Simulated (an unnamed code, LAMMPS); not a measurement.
**How settings change the result for aqueous K+ and SO4 2-, 5.3 mol of salt per kg of water at 280 K (154 atoms)**

One fixed geometry of aqueous K+ and SO4 2-, 5.3 mol of salt per kg of water at 280 K (154 atoms) is solved on a ladder of settings. A setting counts as converged where the r.m.s. difference of forces stays under 1 % of the r.m.s. force.

Method: Kohn-Sham DFT, PBE+D4, PAW (set soft_2), plane waves, in the unnamed code.

### 1. The starting structure

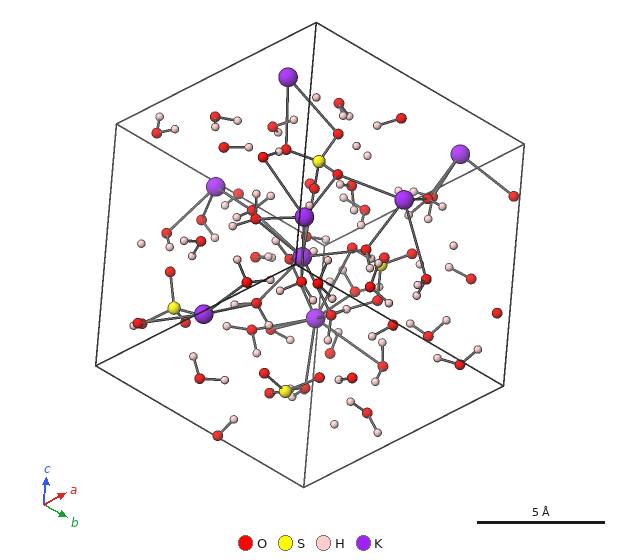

The starting structure, seen from a free direction (oxygen red, sulfur yellow, hydrogen pink, potassium purple). Bonds to atoms that aren't drawn are left out. Some periodic images of atoms are drawn too.

The cell holds 154 atoms: 58 O, 4 S, 84 H and 8 K. Its edges and angles: a = 11.429 Å, b = 11.429 Å, c = 11.429 Å, α = 90.0°, β = 90.0°, γ = 90.0°. 42 H2O, 8 K+, 4 SO4 2- placed at random, at 1.62 g/cm³; overlaps pushed apart, then 10 ps at 420 K with Joung-Cheatham ions (J. Phys. Chem. B 112, 9020 (2008)); MMFF94 bonds, angles, torsions, charges and radii (Halgren, J. Comput. Chem. 17, 490 (1996)) in harmonic and 12-6 forms; SPC/E water (Berendsen, Grigera and Straatsma, J. Phys. Chem. 91, 6269 (1987)); charges of ions scaled by 0.85. Snapshot after 20 ps at 280 K and fixed volume.

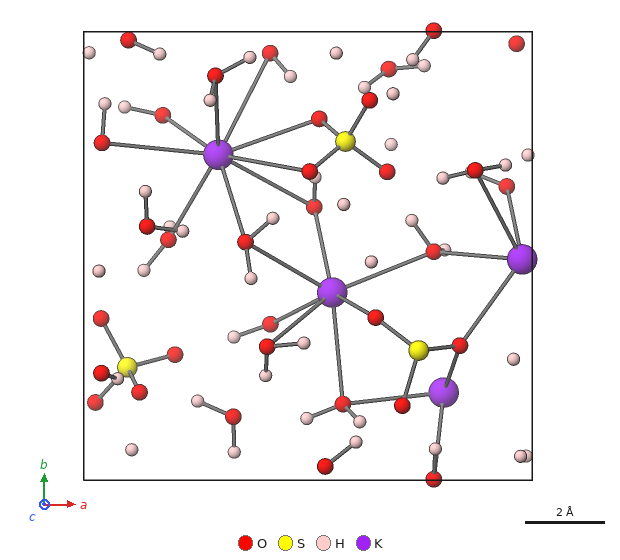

A slice 6 Å thick through the middle of the cell. Bonds to atoms that aren't drawn are left out.

What the set-up can't give: The network of contacts between molecules at the start is that of the classical potential that made the cell, and needn't be the one that DFT or experiment would give. The concentration wasn't checked against solubility and may exceed it. The density was typed from a rule of thumb and may lie off the real one at this temperature. Only the Γ point is sampled in the main run, in a cell whose shortest periodic width is 11 Å.

### 2. The classical run that made the cell

A classical potential makes the cell.

This step: classical MD, Joung-Cheatham ions (J. Phys. Chem. B 112, 9020 (2008)); MMFF94 bonds, angles, torsions, charges and radii (Halgren, J. Comput. Chem. 17, 490 (1996)) in harmonic and 12-6 forms; SPC/E water (Berendsen, Grigera and Straatsma, J. Phys. Chem. 91, 6269 (1987)); charges of ions scaled by 0.85 (LAMMPS 22 Jul 2025 - Update 4).

Contents of in.lmp:

```
# aqueous K+ and SO4 2-, 5.3 mol of salt per kg of water
units real
atom_style full
boundary p p p
bond_style harmonic
angle_style harmonic
dihedral_style opls
improper_style harmonic
special_bonds lj 0 0 0.5 coul 0 0 0.75
read_data data.lmp
neigh_modify delay 0 every 1 check yes one 4000
comm_modify cutoff 12.0
timestep 0.5
thermo_style custom step time temp pe press density
thermo_modify norm yes
# push overlapping molecules apart
pair_style soft 2.6
pair_coeff * * 0.0
variable a equal ramp(1,60)
fix ad all adapt 1 pair soft a * * v_a
velocity all create 420 370922 mom yes dist gaussian
fix lim all nve/limit 0.03
fix lan all langevin 420 420 50 370923 zero yes
thermo 1000
run 3000 post no
unfix ad
pair_style lj/cut/coul/long 9.0
pair_modify mix arithmetic tail yes
pair_coeff 1 1 0.0763 3.0960   # O
pair_coeff 2 2 0.2681 3.4180   # S
pair_coeff 3 3 0.1553 3.1660   # O
pair_coeff 4 4 0.0000 1.0000   # H
pair_coeff 5 5 0.4297 2.8384   # K
kspace_style pppm 1.0e-4
# [... 18 lines left out ...]
compute msd all msd com yes
thermo 5000
fix md all nvt temp 280 280 100
run 20000 post no
print "== T280: mean square displacement over the hold $(c_msd[4]:%.2f) A^2"
unfix md
uncompute msd
write_dump all custom T280.dump id type xs ys zs modify sort id
```

Command:

```console
$ lmp -in in.lmp -log none -nocite
```

Numbers of over 12 decimals in the logs are rounded to 6 here.

What it wrote:

```text
LAMMPS (22 Jul 2025 - Update 4)
Reading data file ...
  orthogonal box = (0 0 0) to (11.42875 11.42875 11.42875)
  154 atoms
  orthogonal box = (0 0 0) to (11.42875 11.42875 11.42875)
  100 bonds
  66 angles
   Step          Time           Temp          PotEng         Press         Density
         0   0              420            0.99285309    -3051.5842      1.6169994
      1000   500            395.07653      1.9590257      51807.637      1.6169994
      2000   1000           372.58744      1.7041024      51481.455      1.6169994
      3000   1500           403.1159       1.7310478      68228.661      1.6169994
PPPM initialization ...
  G vector (1/distance) = 0.31130798
  grid = 8 8 8
  estimated relative force accuracy = 5.1962209e-05
   Step          Time           Temp          PotEng         Press         Density
      3000   1500           403.1159      -4.3515989      70426.087      1.6169994
      3100   1550           403.1159      -11.51239      -2037.1115      1.6169994
      3200   1600           403.1159      -11.779183      857.59197      1.6169994
      3300   1650           403.1159      -11.86511       2874.2284      1.6169994
Minimization stats:
  Stopping criterion = max iterations
  Energy initial, next-to-last, final =
     -4.35159894442908  -11.8643144112965    -11.86511013631
  Force two-norm initial, final = 748.81817 10.898391
  Iterations, force evaluations = 300 590
   Step          Time           Temp          PotEng         Press         Density
         0   0              420           -11.86511       3110.0265      1.6169994
      1000   500            431.53663     -10.545713      13563.204      1.6169994
      2000   1000           384.85086     -10.573585      13872.011      1.6169994
   Step          Time           Temp          PotEng         Press         Density
      2000   1000           530.4701      -11.012506      35681.591      1.6169994
[... 5 lines left out ...]
   Step          Time           Temp          PotEng         Press         Density
[... 4 lines left out ...]
   Step          Time           Temp          PotEng         Press         Density
[... 2 lines left out ...]
     25000   24000          231.48608     -11.353965     -3067.9164      1.6169994
     30000   29000          296.8832      -11.295587     -473.78856      1.6169994
     35000   34000          330.36471     -11.43442      -3952.0796      1.6169994
     37000   36000          290.89866     -11.356572     -427.38901      1.6169994
== T280: mean square displacement over the hold 5.69 A^2
```

The input also reads data.lmp (atoms, bonds and types; not printed here).

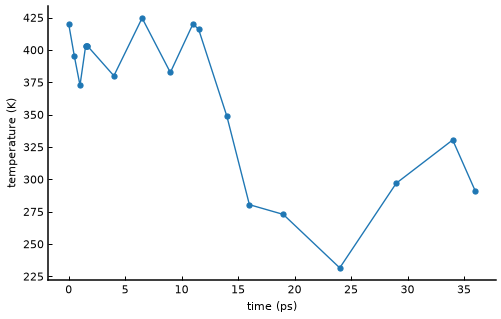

Temperature against time.

### 3. Plane-wave single point

The first run fixes the reference, at a cutoff of 420 eV.

Contents of input.yaml:

```yaml
crystal:
  lattice:
    - [11.42875, 0.0, 0.0]
    - [0.0, 11.42875, 0.0]
    - [0.0, 0.0, 11.42875]
  atoms:
    - { symbol: O, position: [0.52493, 0.80529, 0.45458] }
    - { symbol: S, position: [0.58336, 0.75495, 0.55235] }
    - { symbol: O, position: [0.63737, 0.8466, 0.62157] }
    - { symbol: O, position: [0.5036, 0.68798, 0.62213] }
    - { symbol: O, position: [0.67641, 0.68722, 0.50877] }
    - { symbol: O, position: [0.03847, 0.36027, 0.34453] }
    - { symbol: S, position: [0.09716, 0.25148, 0.32429] }
    - { symbol: O, position: [0.20337, 0.27972, 0.26562] }
    - { symbol: O, position: [0.1242, 0.19585, 0.43488] }
    - { symbol: O, position: [0.02579, 0.17312, 0.25068] }
    - { symbol: O, position: [0.42386, 0.65852, 0.10477] }
    - { symbol: S, position: [0.32528, 0.59367, 0.05634] }
    - { symbol: O, position: [0.21264, 0.62117, 0.11045] }
    - { symbol: O, position: [0.3196, 0.62972, 0.93613] }
    - { symbol: O, position: [0.35, 0.46895, 0.05825] }
    - { symbol: O, position: [0.65075, 0.36226, 0.64205] }
    - { symbol: S, position: [0.74677, 0.28889, 0.67656] }
    - { symbol: O, position: [0.83856, 0.29986, 0.58968] }
    - { symbol: O, position: [0.79786, 0.32119, 0.78486] }
    - { symbol: O, position: [0.71014, 0.16602, 0.67899] }
    - { symbol: O, position: [0.33341, 0.14119, 0.44569] }
    - { symbol: H, position: [0.2538, 0.17622, 0.43612] }
    - { symbol: H, position: [0.33535, 0.06239, 0.4077] }
    - { symbol: O, position: [0.97805, 0.9915, 0.78936] }
    - { symbol: H, position: [0.05999, 0.98609, 0.81956] }
    - { symbol: H, position: [0.97384, 0.05305, 0.72731] }
    - { symbol: O, position: [0.6437, 0.09649, 0.12304] }
    - { symbol: H, position: [0.65958, 0.02975, 0.17734] }
    - { symbol: H, position: [0.68361, 0.16844, 0.1528] }
    - { symbol: O, position: [0.7804, 0.50924, 0.40816] }
    - { symbol: H, position: [0.73117, 0.57888, 0.42774] }
    - { symbol: H, position: [0.80455, 0.51329, 0.32415] }
    [... 116 atom lines left out ...]
    - { symbol: K, position: [0.79372, 0.07296, 0.89649] }
    - { symbol: K, position: [0.97727, 0.49206, 0.52312] }
    - { symbol: K, position: [0.38887, 0.13423, 0.11777] }
    - { symbol: K, position: [0.21268, 0.29348, 0.79851] }
    - { symbol: K, position: [0.80229, 0.19525, 0.37644] }
    - { symbol: K, position: [0.92052, 0.78066, 0.88111] }
kpoints:
  mp_grid: { grid: [1, 1, 1] }
hamiltonian:
  xc: pbe
  dispersion: d4
scf:
  occupations: { method: fixed }
output:
  forces: true
  stress: true
  populations: true
  dos:
    method: { smearing: { sigma: 0.15 } }
    de: 0.1
    projected: { site_lists: { H: [H], K: [K], O: [O], S: [S] } }
  eigenvalues: true
  write_density: true
  write_potential: true
  volumetric_format: npy
  elf: true
```

Command:

```console
$ dft run input.yaml --threads 8 --pin off --max-ram 15872MiB --backend cpu --events-out ev --progress --plain --runs-dir out
```

What it wrote:

```text
Engine: dft, x86_64-unknown-linux-gnu
Pseudopotentials: kind: paw
Pseudopotential: O, paw, valence charge 6, recommended cutoff 420 eV (normal), O.paw
Pseudopotential: S, paw, valence charge 6, recommended cutoff 420 eV (normal), S.paw
Pseudopotential: H, paw, valence charge 1, recommended cutoff 420 eV (normal), H.paw
Pseudopotential: K, paw, valence charge 9, recommended cutoff 420 eV (normal), K.paw
[... 5 lines on functional and potentials left out ...]
Crystal: 154 atoms, lattice volume = 1492.781 Å³
Basis set: ecut = 420 eV, 29039 PW (Γ), exchange–correlation on 160×160×160 points (8 copies of the dense FFT grid, shifted against one another)
Bands: 418, of which v1, the nominal top of the filled ones, is band 264 counted from 1 (263 counted from 0)
Symmetry: 1 space group operations
Space group: P1 (ITA 1), of the structure as read, at distance tolerance 1.1e-4 Å
k-points: 1
[... 9 lines on functional and potentials left out ...]
Initial density: superposition of atomic densities (neutral atoms: chi_scale 0, normalization atom), corrected by the library's trained network
Initial wavefunctions: pseudopotential atomic-orbital guess
Functional: x = pbe(κ = 0.804, μ = 0.219515), c = pbe(β = 0.066725)
SCF iter   1: F=—  HF=-50188.063547 eV  |F-HF|=—  |Δ(HF+E_count)|=         —  Δρ=3.35e-3  dr2=1.88e-1  ethr=1.77e-3  ⟨swp⟩=4.0  Hψ=1626  notcnv=0  defer=147
preconditioner: auto → Resta (q_TF=auto, 2.294 Å⁻¹)  ε∞=2.5  [insulator: Δε(μ)=4.700 eV  Ē_g=17.709 eV  n_scr=304 (ndim 8)  ℏωp=21.6 eV  f_vac=0.174  ε∞_Penn≈2.5]
SCF iter   2: F=—  HF=-50187.938148 eV  |F-HF|=—  |Δ(HF+E_count)|=   1.25e-1  Δρ=1.59e-3  dr2=3.27e-2  ethr=3.55e-5  ⟨swp⟩=2.0  Hψ=735  notcnv=0  defer=152
SCF iter   3: F=—  HF=-50187.934083 eV  |F-HF|=—  |Δ(HF+E_count)|=   4.07e-3  Δρ=6.08e-4  dr2=8.03e-3  ethr=6.19e-6  ⟨swp⟩=2.0  Hψ=529  notcnv=0  defer=152
SCF iter   4: F=—  HF=-50187.933357 eV  |F-HF|=—  |Δ(HF+E_count)|=   7.26e-4  Δρ=2.11e-4  dr2=7.28e-4  ethr=1.52e-6  ⟨swp⟩=2.0  Hψ=525  notcnv=0  defer=152
SCF iter   5: F=—  HF=-50187.933413 eV  |F-HF|=—  |Δ(HF+E_count)|=   5.62e-5  Δρ=1.05e-4  dr2=1.38e-4  ethr=1.38e-7  ⟨swp⟩=2.0  Hψ=527  notcnv=0  defer=152
SCF iter   6: F=—  HF=-50187.933446 eV  |F-HF|=—  |Δ(HF+E_count)|=   3.29e-5  Δρ=3.93e-5  dr2=1.77e-5  ethr=2.61e-8  ⟨swp⟩=3.0  Hψ=526  notcnv=0  defer=147
SCF iter   7: F=—  HF=-50187.933260 eV  |F-HF|=—  |Δ(HF+E_count)|=   1.86e-4  Δρ=1.10e-5  dr2=1.54e-6  ethr=3.36e-9  ⟨swp⟩=2.0  Hψ=678  notcnv=0  defer=147
SCF iter   8: F=—  HF=-50187.933261 eV  |F-HF|=—  |Δ(HF+E_count)|=   1.25e-6  Δρ=5.93e-6  dr2=4.26e-7  ethr=2.92e-10  ⟨swp⟩=3.0  Hψ=544  notcnv=0  defer=147
SCF iter   9: F=-50187.933261 eV  HF=-50187.933261 eV  |F-HF|=2.15e-8  |Δ(HF+E_count)|=   2.07e-8  Δρ=1.45e-6  dr2=2.62e-8  ethr=1.89e-11  ⟨swp⟩=22.0  Hψ=4233  notcnv=0
SCF 1 converged in 9 iterations: F = -50187.933261 eV  dr2 = 2.62e-8
  greatest PAW one-centre occupation: 0.988 electrons in one spin orbital (limit 2), on the K atom at site 146 (counted from 0), in its partial waves of l = 0
SCF converged after 9 iterations
Free energy (F): -50187.933261 eV
Harris-Foulkes:  -50187.933261 eV  (|F-HF|=2.15e-8)
Internal energy: -50187.933261 eV  (E = F + TS)
E sigma→0 (E₀):  -50187.933261 eV
Fermi energy:    0.057347 eV
--- Per-component energies (eV) ---
  E_band       = -4398.392399
  E_kinetic    = 13906.381151
  E_local      = -38847.316993  (includes V_loc(G=0)·N_el)
  E_nonlocal   = 3142.365003
  E_hartree    = 13962.107756
  E_xc         = -6499.081737
  E_vxc        = -8097.462257  (∫ρ·V_xc dr)
  E_paw        = -17910.278343  (= ΣΔE_a)
  E_vpaw       = -2426.624339  (= ΣTr[D̂ρ^β])
  E_aug_tail   = 0.047736  (compensation charges beyond the density's cutoff)
  E_ewald      = -17933.992863
  E_disp       = -8.164971  (pairwise vdW)
  E_smearing   = -0.000000  (= −TS)
  E_closure    = -0.000000  (closes the sum)
  Σ components = -50187.933261   (vs F -50187.933261, Δ=0.00e0)
--- Forces (eV/Å), atoms counted from 1 ---
  atom   1  O     -2.84093326     1.87129098    -3.32387740
  atom   2  S      1.80801090     0.94142601     0.38622208
  atom   3  O      0.22318323     1.67869293     1.51276023
  atom   4  O     -2.53587395    -0.99792785     1.92383891
  atom   5  O      3.35854370    -3.30506243    -1.33391969
  atom   6  O     -2.72729420     2.27872060     1.07015937
  atom   7  S      0.11150662    -0.54064403    -0.90111056
  atom   8  O      2.58619301    -0.29736944    -1.75909016
  atom   9  O     -0.33521896    -0.88958284     2.31253742
  atom  10  O     -0.57690957    -0.05926127    -0.44417793
  atom  11  O      1.13020501     1.19298217     1.72762637
  atom  12  S     -0.55264710    -0.06447194    -0.71585225
  atom  13  O     -0.72379962     0.04643587     1.46991270
  atom  14  O     -0.66637021    -0.17724528    -2.80917106
[...]
atom 153  K     -0.05657329    -0.11470647    -0.01758121
  atom 154  K     -0.00270878    -0.33166377     0.21432176
  max |Σ_I F_I| component: 3.23e-5 eV/Å
--- Stress (GPa, compression-positive) ---
        3.071906      -0.456880       0.386302
       -0.456880       2.284291      -0.143408
        0.386302      -0.143408       2.943911
  P = ⅓ Tr σ = 2.7667 GPa (27.667 kbar)
--- Band table (eV) ---
  k-point 0: bands = ["-27.7873", "-27.7532", "-27.5877", "-27.5439", [... 402 levels ...], "12.4831", "12.4910", "12.5466", "12.5618", "12.6243", "12.6442", "12.6763", "12.7730", "12.8140", "12.8353", "12.8523", "12.8888"]
--- Löwdin populations: 154 sites ---
  site symbol       q [e]
     0      O      6.8034
     1      S      3.3946
     2      O      6.7402
[...]
153      K      8.1600
  spilling = 0.011659 (of n_electrons = 528.000000)
```

It took 12 s on 8 threads of Intel Xeon Platinum 8375C at 2.90GHz (Ice Lake), shared host; peak memory 2.1 GiB; 76 s of CPU time.

Numbers from this run:

```yaml
free_energy: -50187.9333 eV
free_energy_per_atom: -325.8957 eV/atom
scf_cycles: 9
pressure: 2.767 GPa
r_m_s_force_component: 0.7775 eV/Å
longest_force: 4.897 eV/Å
fermi_energy: 0.05735 eV
spacing_of_highest_filled_and_lowest_empty_level: 4.672 eV
spilling_of_the_projection: 0.01166
```

The r.m.s. force component of 0.78 eV/Å and the pressure of 2.8 GPa set the scale for the differences below.

### 4. K-mesh 2×2×2

Large cells are often run on few k-points; this run checks whether the reference had enough.

input.yaml, the sections that differ from step 3:

```yaml
kpoints:
  mp_grid: { grid: [2, 2, 2] }
output:
  forces: true
  stress: true
  populations: intrinsic
  dos:
    method: { smearing: { sigma: 0.08 } }
    de: 0.1
    projected: { site_lists: { H: [H], K: [K], O: [O], S: [S] } }
  eigenvalues: true
# crystal, hamiltonian, scf: as in step 3
```

What it wrote:

```text
[...]
Crystal: 154 atoms, lattice volume = 1492.781 Å³
Basis set: ecut = 420 eV, 29039 PW (Γ), exchange–correlation on 160×160×160 points (8 copies of the dense FFT grid, shifted against one another)
Bands: 418, of which v1, the nominal top of the filled ones, is band 264 counted from 1 (263 counted from 0)
Symmetry: 1 space group operations
[...]
k-points: 8
[...]
SCF iter   1: F=—  HF=-50188.118161 eV  |F-HF|=—  |Δ(HF+E_count)|=         —  Δρ=3.34e-3  dr2=1.87e-1  ethr=1.77e-3  ⟨swp⟩=4.0  Hψ=12966  notcnv=0  defer=1201
[...]
SCF iter   8: F=—  HF=-50187.987220 eV  |F-HF|=—  |Δ(HF+E_count)|=   1.27e-6  Δρ=6.00e-6  dr2=4.36e-7  ethr=2.95e-10  ⟨swp⟩=3.0  Hψ=4391  notcnv=0  defer=1181
SCF iter   9: F=-50187.987220 eV  HF=-50187.987220 eV  |F-HF|=2.26e-8  |Δ(HF+E_count)|=   1.98e-8  Δρ=1.47e-6  dr2=2.66e-8  ethr=1.89e-11  ⟨swp⟩=15.8  Hψ=26079  notcnv=0
SCF 1 converged in 9 iterations: F = -50187.987220 eV  dr2 = 2.66e-8
[...]
SCF converged after 9 iterations
Free energy (F): -50187.987220 eV
[...]
Internal energy: -50187.987220 eV  (E = F + TS)
E sigma→0 (E₀):  -50187.987220 eV
Fermi energy:    0.056832 eV
[...]
Σ components = -50187.987220   (vs F -50187.987220, Δ=0.00e0)
--- Forces (eV/Å), atoms counted from 1 ---
  atom   1  O     -2.84370531     1.87149676    -3.32520144
  atom   2  S      1.80753559     0.94000508     0.38596049
  atom   3  O      0.22371807     1.68031123     1.51485834
  atom   4  O     -2.53766526    -0.99737739     1.92584350
[...]
atom 154  K     -0.00180225    -0.33033645     0.21319516
  max |Σ_I F_I| component: 3.48e-5 eV/Å
--- Stress (GPa, compression-positive) ---
        3.067569      -0.457000       0.386506
       -0.457000       2.284172      -0.143125
        0.386506      -0.143125       2.944808
  P = ⅓ Tr σ = 2.7655 GPa (27.655 kbar)
--- Band table (eV; the first three rows and the last of 8) ---
[...]
--- intrinsic populations: 154 sites ---
  site symbol       q [e]
     0      O      6.9402
     1      S      3.4399
     2      O      6.8665
[...]
153      K      8.1593
  spilling = 0.000000 (of n_electrons = 528.000000)
```

Elapsed: 70 s, on 8 threads; peak memory 12 GiB.

The program notes that it cut back its work space to fit the memory limit.

Forces differ from the reference by 1.1 meV/Å r.m.s., 0.14 % of their size, well within a tolerance of 1 %; the energy by -0.35 meV/atom. It took 70 s and 9 cycles; the reference's time can't be set against it, since the two runs asked for unlike analyses.

[end of part 1 of 3]

[Logs are printed without paths, hosts, clocks, repeated set-up lines and the standing remarks that a program may print on its own settings, such as how far it seeks lower states.]

[Hosts, paths, dates, database ids (printed as entryN), source tags and the programs' standing remarks are cut or masked in the printed files.]

[The MMFF94 radii named for the starting cell were scaled by 0.96; in molecules described by MMFF94, hydrogen bound to N, O or S took a small fixed 12-6 site in their place.]
